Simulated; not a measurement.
# AlBH4O2: single points with varied inputs, part 2 of 2

Gaussian basis; the settings change from run to run. Earlier steps stand in the parts before.

## Step 9: revPBE0/ANO-RCC-VTZP

Options: a grid of angular degree 47, finite nuclei, relativity set to none.

Contents of in.yaml:

```yaml
crystal:
  periodic: [false, false, false]
  atoms:
    - {symbol: B, position_ang: [-0.400665, 1.755470, -0.150053]}
    - {symbol: O, position_ang: [0.086412, 0.514958, -0.125889]}
    - {symbol: Al, position_ang: [0.727518, -1.041662, -0.108360]}
    - {symbol: O, position_ang: [-0.184440, -2.334386, 0.471471]}
    - {symbol: H, position_ang: [-0.996253, 2.142191, -1.123289]}
    - {symbol: H, position_ang: [-0.242948, 2.475468, 0.802935]}
    - {symbol: H, position_ang: [2.178235, -1.295157, -0.632304]}
    - {symbol: H, position_ang: [-1.075659, -2.273882, 0.809789]}
basis:
  gaussian: {orbitals: ANO-RCC-VTZP, final_grid: {core_spheres: 20, valence_spheres: 16, degree: 47}, nuclear_model: gaussian}
hamiltonian: {xc: {name: revPBE0}, pseudopotentials: {relativity: none}}
output: {forces: true}
```

On the command line:

```sh
> dft run in.yaml --threads 2 --pin off --events-out ev --progress --plain --max-ram 4352MiB
```

What it wrote:

```text
Functional definition: revPBE0
  name "revPBE0"
  cite "Zhang & Yang, Phys. Rev. Lett. 80, 890 (1998) doi:10.1103/PhysRevLett.80.890"
  cite "Adamo & Barone, J. Chem. Phys. 110, 6158 (1999) doi:10.1063/1.478522"
  cite "Perdew, Burke & Ernzerhof, Phys. Rev. Lett. 77, 3865 (1996) doi:10.1103/PhysRevLett.77.3865"
  parameter a = 0.25
  parameter kappa = 1.245
  parameter beta = 0.06672455060314922
  exchange = (1 - a)*pbe_x(kappa = kappa, mu = beta*pi^2/3) + a*exact_x
  correlation = pbe_c(beta = beta)
1323 factors; their error is unknown
mean field evaluation 1: about -11422.8640 eV, gradient 7.6e1 eV
mean field evaluation 2: about -11401.9176 eV, gradient 1.3e2 eV
mean field evaluation 4: about -11432.1843 eV, gradient 2.6e0 eV
mean field evaluation 8: about -11432.2058 eV, gradient 2.2e-1 eV
mean field evaluation 16: about -11432.2059 eV, gradient 1.3e-5 eV
mean field -11432.20588072 eV, -420.1258170890 hartree, gradient 1.3e-5 eV, S^2 0.000000; 0 other end points of the search recorded, 0 dependent functions left out
the calculation of the forces begins
reference -11432.20594629 eV, -420.1258194987 hartree; 19, 19 occupied and 161, 161 virtual orbitals, 1323 factors
WARN: the results are in doubt because the basis set is contracted for relativity, which is off
Total energy: -11432.20594629 eV, -420.1258194987 hartree
Atom 0 at    -0.400665     1.755470    -0.150053 Å, force    -0.048725     0.117986    -0.001275 eV/Å
Atom 1 at     0.086412     0.514958    -0.125889 Å, force    -0.033244     0.095565    -0.003532 eV/Å
Atom 2 at     0.727518    -1.041662    -0.108360 Å, force     0.249788     0.023446    -0.101748 eV/Å
Atom 3 at    -0.184440    -2.334386     0.471471 Å, force    -0.250903    -0.227700     0.137461 eV/Å
Atom 4 at    -0.996253     2.142191    -1.123289 Å, force    -0.004358     0.012693    -0.001067 eV/Å
Atom 5 at    -0.242948     2.475468     0.802935 Å, force    -0.003970     0.012859    -0.000091 eV/Å
Atom 6 at     2.178235    -1.295157    -0.632304 Å, force     0.016610    -0.009117    -0.004917 eV/Å
Atom 7 at    -1.075659    -2.273882     0.809789 Å, force     0.074802    -0.025731    -0.024831 eV/Å
Dipole moment:    -0.117838    -0.065870     0.057456 e Å
In doubt: the basis set is contracted for relativity, which is off
```

Run time: 13 s. Hardware: 2 threads of Intel Xeon Platinum 8259CL at 2.50GHz, shared host; peak memory 0.53 GiB.

Largest force 0.366 eV/Å, dipole 0.70 D. The log holds a warning on this run.

## Step 10: PBE-QIDH/def2-mTZVP

This run has a grid of angular degree 23, finite nuclei.

in.yaml: that of step 9 with these lines changed.

```diff
@@ -12,4 +12,4 @@
 basis:
-  gaussian: {orbitals: ANO-RCC-VTZP, final_grid: {core_spheres: 20, valence_spheres: 16, degree: 47}, nuclear_model: gaussian}
-hamiltonian: {xc: {name: revPBE0}, pseudopotentials: {relativity: none}}
+  gaussian: {orbitals: def2-mTZVP, final_grid: {core_spheres: 8, valence_spheres: 7, degree: 23}, nuclear_model: gaussian}
+hamiltonian: {xc: {name: PBE-QIDH}}
 output: {forces: true}
```

Launched as before.

What it wrote:

```text
Functional definition: PBE-QIDH
  name "PBE-QIDH"
  cite "Brémond, Sancho-García, Pérez-Jiménez & Adamo, J. Chem. Phys. 141, 031101 (2014) doi:10.1063/1.4890314"
  cite "Perdew, Burke & Ernzerhof, Phys. Rev. Lett. 77, 3865 (1996) doi:10.1103/PhysRevLett.77.3865"
  parameter a = 3^(-1/3)
  parameter c = 1/3
  exchange = (1 - a)*pbe_x + a*exact_x
  correlation = (1 - c)*pbe_c + c*(mp2_os + mp2_ss)
935 factors; integrals over basis functions are off by at most 1.0e-3 eV
mean field evaluation 1: about -11413.6070 eV, gradient 6.0e1 eV
mean field evaluation 2: about -11413.6389 eV, gradient 6.0e1 eV
mean field evaluation 4: about -11419.6396 eV, gradient 2.7e0 eV
mean field evaluation 8: about -11419.6675 eV, gradient 3.0e-1 eV
mean field evaluation 16: about -11419.6677 eV, gradient 2.6e-5 eV
mean field -11419.66766146 eV, -419.6650460300 hartree, gradient 5.1e-6 eV, S^2 0.000000; 0 other end points of the search recorded, 0 dependent functions left out
8 core orbitals not correlated: weight in the atoms' cores, before any rotation towards them, 1.000 or more for the frozen orbitals, at most 0.000 for the correlated occupied ones
reference -11419.66767465 eV, -419.6650465145 hartree; 11, 11 occupied and 82, 82 virtual orbitals, 935 factors
second order -16.24866464 eV of doubles, -0.00000000 eV of singles
the calculation of the forces begins
Total energy: -11425.08389619 eV, -419.8640889850 hartree
Atom 0 at    -0.400665     1.755470    -0.150053 Å, force    -0.086662     0.228292    -0.005553 eV/Å
Atom 1 at     0.086412     0.514958    -0.125889 Å, force     0.000862    -0.026007     0.004105 eV/Å
Atom 2 at     0.727518    -1.041662    -0.108360 Å, force     0.076189     0.014028    -0.032208 eV/Å
Atom 3 at    -0.184440    -2.334386     0.471471 Å, force     0.025252    -0.059112     0.000315 eV/Å
Atom 4 at    -0.996253     2.142191    -1.123289 Å, force     0.098779    -0.048914     0.173029 eV/Å
Atom 5 at    -0.242948     2.475468     0.802935 Å, force    -0.035572    -0.108373    -0.170540 eV/Å
Atom 6 at     2.178235    -1.295157    -0.632304 Å, force    -0.042308    -0.009506     0.018204 eV/Å
Atom 7 at    -1.075659    -2.273882     0.809789 Å, force    -0.036540     0.009593     0.012649 eV/Å
Dipole moment:    -0.132664    -0.055644     0.061484 e Å
```

Run time: 4.1 s. Hardware: 2 threads of Intel Xeon Platinum 8259CL at 2.50GHz, shared host.

Largest force 0.244 eV/Å, dipole 0.75 D.

## Step 11: All runs side by side

```csv
level,charge,multiplicity,geometry,functions,energy (eV),time
r2SCAN50/def2-TZVPD,0,1,scaled,196,-11433.154,8 s
PBE/6-31++G**,0,1,shaken,104,-11423.315,1.6 s
PBE0/aug-pcseg-2,0,1,relaxed,280,-11429.916,61 s
CCSD(T)/cc-pVTZ,0,1,relaxed,180,-11417.667,30 s
B2GP-PLYP/def2-TZVP,0,1,scaled,154,-11422.452,7 s
B3LYP/STO-3G,0,1,relaxed,28,-11290.524,0.7 s
PBE0/ANO-RCC-VTZP,0,1,scaled,180,-11444.695,12 s
revPBE0/ANO-RCC-VTZP,0,1,relaxed,180,-11432.206,13 s
PBE-QIDH/def2-mTZVP,0,1,relaxed,101,-11425.084,4.1 s
```

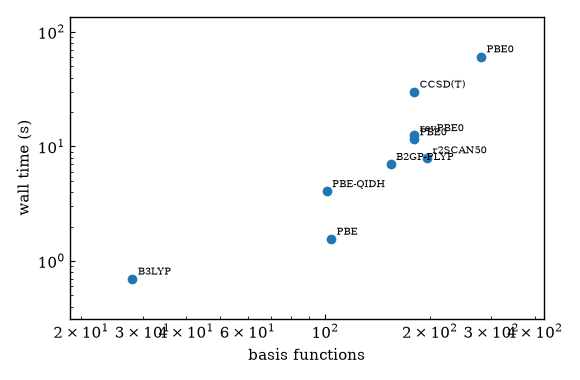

Wall time against the number of basis functions (shared host).

## Step 12: Summary of results

This closing draws on all 2 parts.

| quantity | value |
| --- | --- |
| runs | 9 |
| quickest | B3LYP/STO-3G, 0.7 s |
| slowest | PBE0/aug-pcseg-2, 61 s |
| spread of total energies, same state and geometry | 141.7 eV |
| dipole, same state and geometry | 0.69 to 0.75 D |

**Reading.** Run time spans a factor of 87, from B3LYP/STO-3G to PBE0/aug-pcseg-2. The jobs differ in tasks and options as well as level. Total energies at one charge and spin differ by 142 eV between levels, so only differences within one level mean anything. At the PBE0-D4/def2-TZVP geometry and in the same state, runs without warnings or point charges leave forces up to 0.24 eV/Å (PBE-QIDH/def2-mTZVP), against 5.9 eV/Å where the atoms were moved.
